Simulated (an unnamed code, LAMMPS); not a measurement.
# Settings and their price: free surface of ionic liquid MMIM+ acetate at 300 K (92 atoms)

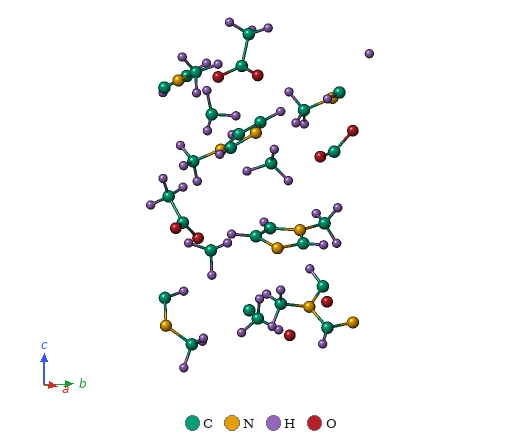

The cell (carbon teal, nitrogen orange, hydrogen purple, oxygen red). Bonds to atoms that aren't drawn are left out. Some periodic images of atoms are drawn too.

The cell holds 92 atoms: 28 C, 8 N, 48 H and 8 O. Cell: a = 8.899 Å, b = 8.899 Å, c = 23.654 Å, α = 90.0°, β = 90.0°, γ = 90.0°. 4 MMIM+, 4 acetate placed at random, at 1.12 g/cm³, as a film with 12 Å of vacuum; overlaps pushed apart, then 10 ps at 340 K with MMFF94 bonds, angles, torsions, charges and radii (Halgren, J. Comput. Chem. 17, 490 (1996)) in harmonic and 12-6 forms; charges of ions scaled by 0.8. Snapshot after 30 ps at 300 K and fixed volume. Vacuum lies along c.

Geometry: as built.

Reference run: Kohn-Sham DFT, PBE+D3(BJ), PAW (set soft_2), plane waves (unnamed code), cutoff 420 eV, Γ point, gaussian smearing of 0.025 eV.

```
r.m.s. force component                           : 0.8403 eV/Å
gap (highest filled to lowest empty level) : 2.296 eV
SCF cycles                                       : 10
time                                             : 27 s on 4 threads of Arm Neoverse N1, shared host
```

**Question.** The same geometry is run again with each of these changes. How far do the results move, and how long does each run take?
- own harder PAW set (930 eV)
- accuracy high
- functional LDA (no dispersion)
- isolated slab (cell lengthened by the program)
- support functions medium
- scf.eigensolver.kind = "davidson" and scf.initial_density.chi_scale = 0.0

Differences are against the plane-wave reference (Kohn-Sham DFT, PBE+D3(BJ), PAW (set soft_2), plane waves), whose r.m.s. force component is 0.840 eV/Å. Energies are set beside the reference only for runs with its functional, potentials and electron count. Times are for 4 threads of Arm Neoverse N1, shared host. The reference's time includes ELF and grids, which some other runs skip.

| run | Δ force, r.m.s. (meV/Å) | share of r.m.s. force (%) | Δ energy (meV/atom) | Δ gap (eV) | cycles | time | host memory (GiB) |
| --- | --- | --- | --- | --- | --- | --- | --- |
| reference | - | - | - | - | 10 | 27 s | 1.6 |
| own harder PAW set (930 eV) | 8.73 | 1.04 | - | -2.0e-4 | 12 | 1.8 min | 5.4 |
| accuracy high | 0.001 | 1.0e-4 | 0 | 0 | 10 | 26 s | 1.8 |
| functional LDA (no dispersion) | 297 | 35.3 | - | 0.0837 | 10 | 24 s | 1.4 |
| isolated slab (cell lengthened by the program) | 7.26 | 0.864 | 0.211 | -0.207 | 10 | 67 s | 3.3 |
| support functions medium | 5.37 | 0.639 | -3.93 | -4.0e-4 | 17 | 4.1 min | 4.5 |
| scf.eigensolver.kind = "davidson" and scf.initial_density.chi_scale = 0.0 | 0.016 | 0.0018 | 0 | 1.0e-4 | 12 | 42 s | 1.6 |

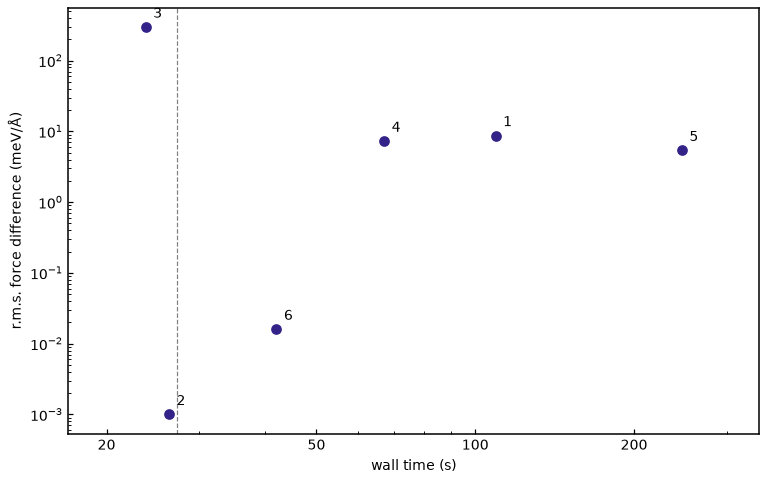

Force difference from the reference against wall time; the dashed line marks the reference's time. Points: 1 own harder PAW set (930 eV); 2 accuracy high; 3 functional LDA (no dispersion); 4 isolated slab (cell lengthened by the program); 5 support functions medium; 6 scf.eigensolver.kind = "davidson" and scf.initial_density.chi_scale = 0.0.

Accuracy high had no effect here: forces stay within 0.002 meV/Å and the energy within 0.002 meV/atom. Among the changes of functional, dispersion, potentials or spin set against this reference, functional LDA (no dispersion) moves the forces most, by 297 meV/Å r.m.s. (35 %). Among numerical settings that move the forces the force difference runs from 0.016 meV/Å (scf.eigensolver.kind = "davidson" and scf.initial_density.chi_scale = 0.0) to 5.4 meV/Å (support functions medium). At 92 atoms the run with support functions medium takes roughly 9.1 times the time of plane waves (whose run also made extra analyses, so the like-for-like ratio is larger), in 17 SCF cycles against 10. In energy the support functions at preset levels lie below plane waves at 420 eV. Their grid holds more waves than that cutoff, so part of the difference is likely the reference's own basis error. 

[Logs are printed without paths, hosts, clocks, repeated set-up lines and the standing remarks that a program may print on its own settings, such as how far it seeks lower states.]

[Hosts, paths, dates, database ids (printed as entryN), source tags and the programs' standing remarks are cut or masked in the printed files.]

[The MMFF94 radii named for the starting cell were scaled by 0.96; in molecules described by MMFF94, hydrogen bound to N, O or S took a small fixed 12-6 site in their place.]
